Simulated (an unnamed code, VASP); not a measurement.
**Cross-check of Zr3N4 between VASP and the unnamed code**

Aim: how closely do two programs agree when they are given the same cell, functional and k mesh?

Method: plane waves, with VASP 6.6.1 beside it; single point at PBE, spin-orbit coupling and single point at PBE, in the unnamed code.

### Step 1. The structure

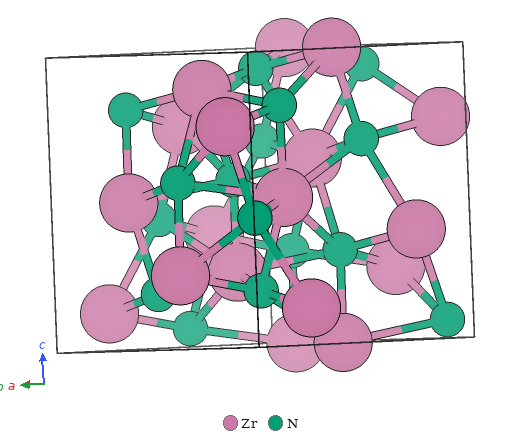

Start, viewed from a free direction; zirconium pink, nitrogen teal. This picture shows the conventional cell, with its axes. Some periodic images of atoms are drawn too.

Structure file:

```cif
data_structure
_symmetry_space_group_name_H-M 'I-43d'
_symmetry_Int_Tables_number 220
_cell_length_a 6.7400
_cell_length_b 6.7400
_cell_length_c 6.7400
_cell_angle_alpha 90.000
_cell_angle_beta 90.000
_cell_angle_gamma 90.000
_cell_volume 306.18
loop_
_atom_site_label
_atom_site_type_symbol
_atom_site_symmetry_multiplicity
_atom_site_Wyckoff_symbol
_atom_site_fract_x
_atom_site_fract_y
_atom_site_fract_z
_atom_site_occupancy
Zr1 Zr 12 a 0.37500 0.00000 0.25000 1
N1 N 16 c 0.06300 0.06300 0.06300 1
```

### Step 2. VASP: single point, PBE, spin-orbit coupling

With cell and atoms fixed, the geometry can't cause a difference; cores, projectors, grids and the points listed under the comparison can.

Lines of VASP's logs that name or quote its potential files are left out.

INCAR reads:

```
SYSTEM = Zr3N4
PREC = Accurate
ENCUT = 450
EDIFF = 1E-08
NELM = 100
ISMEAR = 0
SIGMA = 0.01
LREAL = .FALSE.
ALGO = Normal
GGA = PE
LNONCOLLINEAR = .TRUE.
MAGMOM = 0 0 0 0 0 0 0 0 0 0 0 0 0 0 0 0 0 0 0 0 0 0 0 0 0 0 0 0 0 0 0 0 0 0 0 0 0 0 0 0 0 0
NBANDS = 140
GGA_COMPAT = .FALSE.
LASPH = .TRUE.
LSORBIT = .TRUE.
LMAXMIX = 4
LORBIT = 11
LWAVE = .TRUE.
LCHARG = .FALSE.
KPAR = 8
```

POSCAR reads:

```
Zr3N4
1.0
   -3.3700000000      3.3700000000      3.3700000000
    3.3700000000     -3.3700000000      3.3700000000
    3.3700000000      3.3700000000     -3.3700000000
Zr N
6 8
Direct
    0.2500000000      0.6250000000      0.3750000000
    0.3750000000      0.2500000000      0.6250000000
    0.7500000000      0.8750000000      0.1250000000
    0.1250000000      0.7500000000      0.8750000000
    0.6250000000      0.3750000000      0.2500000000
    0.8750000000      0.1250000000      0.7500000000
    0.1260000000      0.1260000000      0.1260000000
    0.8740000000      0.5000000000      0.0000000000
    0.5000000000      0.0000000000      0.3740000000
    0.0000000000      0.8740000000      0.5000000000
    0.3740000000      0.5000000000      0.0000000000
    0.6260000000      0.6260000000      0.6260000000
    0.0000000000      0.3740000000      0.5000000000
    0.5000000000      0.0000000000      0.8740000000
```

KPOINTS reads:

```
Automatic mesh
0
Gamma
4 4 4
0 0 0
```

Potentials, in the order of the species: Zr_sv_GW and N_GW (PBE family, release 64).

Started as:

```console
$ mpirun -np 16 vasp_ncl
```

Numbers of over 12 decimals in the logs are rounded to 6 here.

Log:

```text
[banner, memory and clock lines left out]
running   16 mpi-ranks, on    1 nodes
 distrk:  each k-point on    2 cores,    8 groups
 distr:  one band on    1 cores,    2 groups

 POSCAR found type information on POSCAR ZrN
 POSCAR found :  2 types and      14 ions
|                                                                             |
|           W    W    AA    RRRRR   N    N  II  N    N   GGGG   !!!           |
|           W    W   A  A   R    R  NN   N  II  NN   N  G    G  !!!           |
|           W    W  A    A  R    R  N N  N  II  N N  N  G       !!!           |
|           W WW W  AAAAAA  RRRRR   N  N N  II  N  N N  G  GGG   !            |
|           WW  WW  A    A  R   R   N   NN  II  N   NN  G    G                |
|           W    W  A    A  R    R  N    N  II  N    N   GGGG   !!!           |
|                                                                             |
|     For optimal performance we recommend to set                             |
|       NCORE = 2 up to number-of-cores-per-socket                            |
|     NCORE specifies how many cores store one orbital (NPAR=cpu/NCORE).      |
|     This setting can greatly improve the performance of VASP for DFT.       |
|     The default, NCORE=1 might be grossly inefficient on modern             |
|     multi-core architectures or massively parallel machines. Do your        |
|     Unfortunately you need to use the default for GW and RPA                |
|     calculations (for HF NCORE is supported but not extensively tested      |
|     yet).                                                                   |
|                                                                             |

 LDA part: xc-table for (Slater+PW92), standard interpolation
 POSCAR, INCAR and KPOINTS ok, starting setup
 FFT: planning ... GRIDC
 FFT: planning ... GRID_SOFT
 FFT: planning ... GRID
 WAVECAR not read
 entering main loop
       N       E                     dE             d eps       ncg     rms          rms(c)
DAV:   1     0.107075947073E+04    0.10708E+04   -0.58252E+04  2800   0.149E+03
DAV:   2    -0.714271644668E+02   -0.11422E+04   -0.10815E+04  4200   0.615E+02
DAV:   3    -0.184526653377E+03   -0.11310E+03   -0.11188E+03  3792   0.183E+02
DAV:   4    -0.189275646185E+03   -0.47490E+01   -0.47294E+01  4024   0.459E+01
DAV:   5    -0.189446058330E+03   -0.17041E+00   -0.16998E+00  3824   0.706E+00    0.339E+01
DAV:   6    -0.150860819148E+03    0.38585E+02   -0.21192E+02  3752   0.586E+01    0.122E+01
DAV:   7    -0.150496487156E+03    0.36433E+00   -0.16103E+01  3840   0.238E+01    0.603E+00
DAV:   8    -0.150276201688E+03    0.22029E+00   -0.18174E+00  3696   0.784E+00    0.161E+00
DAV:   9    -0.150235695275E+03    0.40506E-01   -0.41383E-01  3912   0.227E+00    0.552E-01
DAV:  10    -0.150233682671E+03    0.20126E-02   -0.25508E-02  3716   0.997E-01    0.283E-01
DAV:  11    -0.150234530087E+03   -0.84742E-03   -0.21979E-02  3840   0.602E-01    0.177E-01
DAV:  12    -0.150233427988E+03    0.11021E-02   -0.45158E-03  3824   0.307E-01    0.372E-02
DAV:  13    -0.150233431612E+03   -0.36245E-05   -0.36043E-04  3680   0.869E-02    0.111E-02
DAV:  14    -0.150233436860E+03   -0.52475E-05   -0.58383E-05  4040   0.295E-02    0.109E-02
DAV:  15    -0.150233433975E+03    0.28845E-05   -0.84467E-06  3840   0.135E-02    0.384E-03
DAV:  16    -0.150233434100E+03   -0.12428E-06   -0.46670E-06  3832   0.749E-03    0.160E-03
DAV:  17    -0.150233434062E+03    0.38030E-07   -0.46183E-07  3824   0.334E-03    0.218E-04
DAV:  18    -0.150233434129E+03   -0.67859E-07   -0.30663E-08  3008   0.879E-04    0.178E-04
DAV:  19    -0.150233434148E+03   -0.18574E-07   -0.25750E-09  2184   0.459E-04    0.496E-05
DAV:  20    -0.150233434161E+03   -0.13097E-07   -0.12371E-09  2112   0.230E-04    0.192E-05
DAV:  21    -0.150233434165E+03   -0.37617E-08   -0.47388E-10  2064   0.180E-04
   1 F= -.15023343E+03 E0= -.15023343E+03  d E =-.269896E-25  mag=    -0.0000    -0.0000    -0.0000
 writing wavefunctions
```

Parts of OUTCAR (step 2):

```text
ion  position               nearest neighbor table
   1  0.250  0.625  0.375-   8 2.19  13 2.19  12 2.19   9 2.19
   2  0.375  0.250  0.625-   9 2.19  10 2.19  11 2.19  12 2.19
   3  0.750  0.875  0.125-   7 2.19  10 2.19  11 2.19  14 2.19
   4  0.125  0.750  0.875-   8 2.19  13 2.19   7 2.19  14 2.19
   5  0.625  0.375  0.250-  13 2.19  14 2.19  11 2.19  12 2.19
   6  0.875  0.125  0.750-   8 2.19   9 2.19   7 2.19  10 2.19
   7  0.126  0.126  0.126-   3 2.19   4 2.19   6 2.19
   8  0.874  0.500  0.000-   1 2.19   4 2.19   6 2.19
   9  0.500  0.000  0.374-   2 2.19   6 2.19   1 2.19
  10  0.000  0.874  0.500-   2 2.19   3 2.19   6 2.19
  11  0.374  0.500  0.000-   2 2.19   3 2.19   5 2.19
  12  0.626  0.626  0.626-   2 2.19   1 2.19   5 2.19
  13  0.000  0.374  0.500-   1 2.19   4 2.19   5 2.19
  14  0.500  0.000  0.874-   3 2.19   5 2.19   4 2.19

  LATTYP: Found a body centered cubic cell.
 ALAT       =     6.7400000000

 Subroutine GETGRP returns: Found 24 space group operations
 (whereof  3 operations were pure point group operations)

The static configuration has the point symmetry C_3 .
 The point group associated with its full space group is T_d .

 Found     10 irreducible k-points:

   k-points           NKPTS =     10   k-points in BZ     NKDIM =     10   number of bands    NBANDS=    140

   dimension x,y,z NGX =    40 NGY =   40 NGZ =   40
   dimension x,y,z NGXF=    80 NGYF=   80 NGZF=   80

   ENCUT  =  450.0 eV  33.07 Ry    5.75 a.u.  10.10 10.10 10.10*2*pi/ulx,y,z

   NELECT =     112.0000    total number of electrons

 k-points in reciprocal lattice and weights: Automatic mesh
   0.00000000  0.00000000  0.00000000       0.016
   0.25000000  0.00000000  0.00000000       0.188
   0.50000000  0.00000000  0.00000000       0.094
   0.25000000  0.25000000  0.00000000       0.188
  -0.25000000 -0.25000000  0.00000000       0.188
   0.25000000  0.25000000  0.25000000       0.016
  -0.25000000 -0.25000000 -0.25000000       0.016
  -0.25000000  0.25000000  0.25000000       0.094
   0.50000000  0.50000000  0.25000000       0.188
   0.50000000  0.50000000  0.50000000       0.016

 average (electrostatic) potential at core
       1 -96.7565       2 -96.7565       3 -96.7565       4 -96.7565       5 -96.7565
       6 -96.7565       7 -56.4028       8 -56.4028       9 -56.4028      10 -56.4028
      11 -56.4028      12 -56.4028      13 -56.4028      14 -56.4028

 E-fermi :  10.5233

 k-point     1 :       0.0000    0.0000    0.0000
  band No.  band energies     occupation
    ...
    108      10.3764      1.00000
    109      10.4524      1.00000
    110      10.4524      1.00000
    111      10.4524      1.00000
    112      10.4524      1.00000
    113      11.1111      0.00000
    114      11.1111      0.00000
    115      11.1111      0.00000
    116      11.1111      0.00000
    117      11.9120      0.00000
    ...

 k-point     2 :       0.2500    0.0000    0.0000
  band No.  band energies     occupation
    ...
    108       9.5343      1.00000
    109       9.9033      1.00000
    110       9.9042      1.00000
    111      10.1260      1.00000
    112      10.1285      1.00000
    113      11.8212      0.00000
    114      11.8383      0.00000
    115      11.9294      0.00000
    116      11.9553      0.00000
    117      12.4400      0.00000
    ...

 k-point     3 :       0.5000    0.0000    0.0000
  band No.  band energies     occupation
    ...
    108       8.9051      1.00000
    109       9.5152      1.00000
    110       9.5152      1.00000
    111       9.5257      1.00000
    112       9.5257      1.00000
    113      12.6590      0.00000
    114      12.6590      0.00000
    115      12.7006      0.00000
    116      12.7006      0.00000
    117      12.7665      0.00000
    ...

  Total        4.8922804      4.8922804      4.8922804      0.0000000      0.0000000      0.0000000
  in kB       51.2002672     51.2002672     51.2002672      0.0000000      0.0000000      0.0000000
  external PRESSURE =      51.2002672 kB  Pullay stress =       0.0000000 kB

  energy-cutoff  :      450.00
  volume of cell :      153.09
      direct lattice vectors                 reciprocal lattice vectors
    -3.370000000  3.370000000  3.370000000     0.000000000  0.148367953  0.148367953
     3.370000000 -3.370000000  3.370000000     0.148367953  0.000000000  0.148367953
     3.370000000  3.370000000 -3.370000000     0.148367953  0.148367953  0.000000000

 POSITION                                       TOTAL-FORCE (eV/Angst)
 -----------------------------------------------------------------------------------
      2.52750     -0.00000      1.68500        -0.000000     -0.000000      0.000000
      1.68500      2.52750      0.00000        -0.000000     -0.000000      0.000000
      0.84250     -0.00000      5.05500        -0.000000     -0.000000      0.000000
      5.05500      0.84250      0.00000        -0.000000     -0.000000      0.000000
     -0.00000      1.68500      2.52750        -0.000000     -0.000000      0.000000
      0.00000      5.05500      0.84250        -0.000000     -0.000000      0.000000
      0.42462      0.42462      0.42462         0.190593      0.190593      0.190593
     -1.26038      1.26038      4.63038         0.190593     -0.190593     -0.190593
     -0.42462      2.94538      0.42462        -0.190593     -0.190593      0.190593
      4.63038     -1.26038      1.26038        -0.190593      0.190593     -0.190593
      0.42462     -0.42462      2.94538         0.190593     -0.190593     -0.190593
      2.10962      2.10962      2.10962         0.190593      0.190593      0.190593
      2.94538      0.42462     -0.42462        -0.190593      0.190593     -0.190593
      1.26038      4.63038     -1.26038        -0.190593     -0.190593      0.190593
 -----------------------------------------------------------------------------------
    total drift:                                0.000002      0.000002      0.000002

  FREE ENERGIE OF THE ION-ELECTRON SYSTEM (eV)
  ---------------------------------------------------
  free  energy   TOTEN  =      -150.2334341649 eV

  energy  without entropy=     -150.2334341649  energy(sigma->0) =     -150.23343416

 Spin-Orbit-Coupling matrix elements
 Ion:    1  E_soc:     -0.2642665
 Ion:    2  E_soc:     -0.2642665
 Ion:    3  E_soc:     -0.2642665
 Ion:    4  E_soc:     -0.2642665
 Ion:    5  E_soc:     -0.2642665
 Ion:    6  E_soc:     -0.2642665
 Ion:    7  E_soc:     -0.0001493
 Ion:    8  E_soc:     -0.0001493
 Ion:    9  E_soc:     -0.0001493
 Ion:   10  E_soc:     -0.0001493
 Ion:   11  E_soc:     -0.0001493
 Ion:   12  E_soc:     -0.0001493
 Ion:   13  E_soc:     -0.0001493
 Ion:   14  E_soc:     -0.0001493

 total charge
# of ion       s       p       d       f       tot
--------------------------------------------------
    1        2.271   5.780   1.028   0.034   9.113
    2        2.271   5.780   1.028   0.034   9.113
    3        2.271   5.780   1.028   0.034   9.113
    4        2.271   5.780   1.028   0.034   9.113
    5        2.271   5.780   1.028   0.034   9.113
    6        2.271   5.780   1.028   0.034   9.113
    7        1.229   2.420   0.000   0.000   3.649
    8        1.229   2.420   0.000   0.000   3.649
    9        1.229   2.420   0.000   0.000   3.649
   10        1.229   2.420   0.000   0.000   3.649
   11        1.229   2.420   0.000   0.000   3.649
   12        1.229   2.420   0.000   0.000   3.649
   13        1.229   2.420   0.000   0.000   3.649
   14        1.229   2.420   0.000   0.000   3.649
--------------------------------------------------
tot         23.458  54.044   6.166   0.204  83.871

 magnetization (x)
# of ion       s       p       d       f       tot
--------------------------------------------------
    1       -0.000   0.000   0.000   0.000  -0.000
    2       -0.000   0.000  -0.000  -0.000  -0.000
    3        0.000  -0.000  -0.000  -0.000   0.000
    4        0.000   0.000  -0.000  -0.000  -0.000
    5        0.000   0.000   0.000   0.000   0.000
    6        0.000   0.000   0.000   0.000   0.000
    7       -0.000  -0.000   0.000   0.000  -0.000
    8        0.000   0.000   0.000   0.000   0.000
    9        0.000   0.000   0.000   0.000   0.000
   10       -0.000  -0.000   0.000   0.000  -0.000
   11       -0.000  -0.000   0.000   0.000  -0.000
   12        0.000   0.000   0.000   0.000   0.000
   13        0.000   0.000   0.000   0.000   0.000
   14       -0.000  -0.000   0.000   0.000  -0.000
--------------------------------------------------
tot          0.000  -0.000  -0.000   0.000  -0.000

 magnetization (y)
# of ion       s       p       d       f       tot
--------------------------------------------------
    1        0.000   0.000   0.000   0.000   0.000
    2       -0.000   0.000   0.000   0.000  -0.000
    3        0.000   0.000  -0.000   0.000   0.000
    4        0.000  -0.000  -0.000  -0.000   0.000
    5       -0.000   0.000  -0.000   0.000  -0.000
    6       -0.000   0.000  -0.000   0.000  -0.000
    7       -0.000  -0.000   0.000   0.000  -0.000
    8       -0.000  -0.000   0.000   0.000  -0.000
    9        0.000   0.000   0.000   0.000   0.000
   10        0.000   0.000   0.000   0.000   0.000
   11        0.000   0.000   0.000   0.000   0.000
   12        0.000   0.000   0.000   0.000   0.000
   13       -0.000  -0.000   0.000   0.000  -0.000
   14       -0.000  -0.000   0.000   0.000  -0.000
--------------------------------------------------
tot          0.000   0.000  -0.000   0.000  -0.000

 magnetization (z)
# of ion       s       p       d       f       tot
--------------------------------------------------
    1        0.000   0.000   0.000   0.000   0.000
    2        0.000  -0.000  -0.000  -0.000  -0.000
    3       -0.000   0.000   0.000   0.000   0.000
    4        0.000   0.000  -0.000   0.000   0.000
    5       -0.000   0.000   0.000   0.000  -0.000
    6        0.000  -0.000  -0.000  -0.000   0.000
    7       -0.000  -0.000   0.000   0.000  -0.000
    8       -0.000  -0.000   0.000   0.000  -0.000
    9       -0.000  -0.000   0.000   0.000  -0.000
   10       -0.000  -0.000   0.000   0.000  -0.000
   11        0.000   0.000   0.000   0.000   0.000
   12        0.000   0.000   0.000   0.000   0.000
   13        0.000   0.000   0.000   0.000   0.000
   14        0.000   0.000   0.000   0.000   0.000
--------------------------------------------------
tot          0.000  -0.000   0.000   0.000   0.000

[... 3 further parts left out ...]
```

The run ends at a pressure of 5.12 GPa, with forces up to 0.33 eV/Å.

[end of part 1 of 2]

[Lines on the potential files, build, host, timing and source positions are cut from VASP's logs without a mark.]

[Logs are printed without paths, hosts, clocks, repeated set-up lines and the standing remarks that a program may print on its own settings, such as how far it seeks lower states.]

[Hosts, paths, dates, database ids (printed as entryN), source tags and the programs' standing remarks are cut or masked in the printed files.]
